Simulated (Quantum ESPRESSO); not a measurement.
# The Y L₃ absorption edge of YAu with and without a core hole

YAu in the cubic space group Pm3̄m; a = 3.559 Å. The nearest neighbours of the Y atom in question are eight Au at 3.08 Å and six Y at 3.56 Å. Quantum ESPRESSO's XSpectra gave the spectrum, with LDA and dipole transitions into the empty bands. Each line is drawn as a Lorentzian of 0.75 eV half width that widens to 1.75 eV at 25 eV.

Both curves are for the same site and scaled to the same mean over the first 20 eV, so a change of the whole doesn't show. Each counts energy from its own Fermi level.

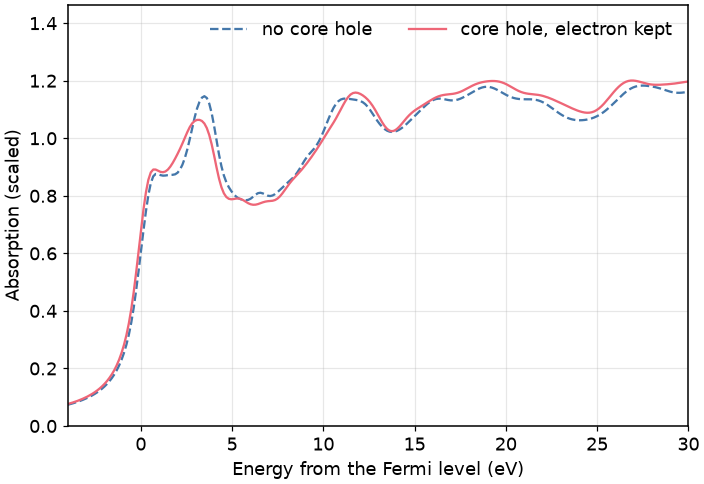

Point by point the curves differ by up to 9 % of the greatest height. A strong maximum moves from 3.5 to 3.2 eV. Only the L₃ part is shown: the L₂ edge isn't added. The cell is small for a core hole: its images are 6.2 Å away.

Unless a measurement is named, the values are calculated.

Run times and hardware (LDA, YAu, cutoff 41 Ry), all on 4 MPI ranks of Intel Xeon Platinum 8488C (Sapphire Rapids), shared host:

| program | run | atoms | k-mesh | core hole | wall time |
| --- | --- | --- | --- | --- | --- |
| Quantum ESPRESSO's pw.x | SCF | 2 | 8×8×8 | – | 6.9 s |
| Quantum ESPRESSO's xspectra.x | absorption spectrum | 2 | 7×7×7 | – | 33 s |
| Quantum ESPRESSO's pw.x | SCF | 8 | 5×5×5 | XCH | 36 s |
| Quantum ESPRESSO's xspectra.x | absorption spectrum | 8 | 5×5×5 | XCH | 3.7 min |

Each time is that of one step. Some steps read the files of earlier runs, which need not all be listed here.

[This study's Quantum ESPRESSO runs used version 7.5.]
